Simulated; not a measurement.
# YP₃O₉: crystal structure

YP₃O₉ (space group P2₁/m, No. 11), with a = 7.015 Å, b = 9.716 Å, c = 11.065 Å and β = 92.1°. The picture shows the structure after relaxing cell and atoms with PBEsol.

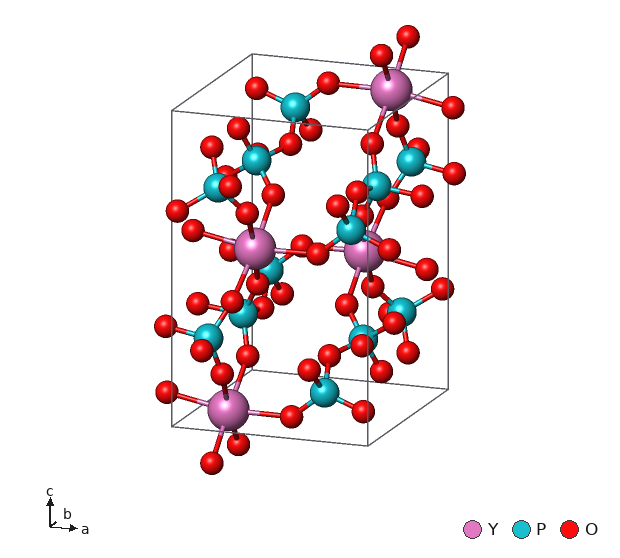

The frame is the conventional cell. Atoms beyond the cell are drawn where they complete the neighbours of those inside.

Around each Y lie six O, at the corners of a distorted octahedron, 2.22–2.27 Å away. Around each P lie four O, at the corners of a distorted tetrahedron, 1.49–1.61 Å away. No two YO₆ octahedra have an atom in common. The PO₄ tetrahedra share corners with one another. The bonds link all atoms into one three-dimensional net.

With 4 formula units in a cell of 753.6 Å³ the density is 2.87 g/cm³. The structure is taken as given: this run doesn't tell whether it is the form that the compound takes at room conditions.

Measured cost: 5.4 min on 4 threads of AMD EPYC 7R13 (Zen 3), shared host (cell relaxation, PBEsol, YP3O9, 52 atoms, k-mesh 4×3×3, cutoff 420 eV).
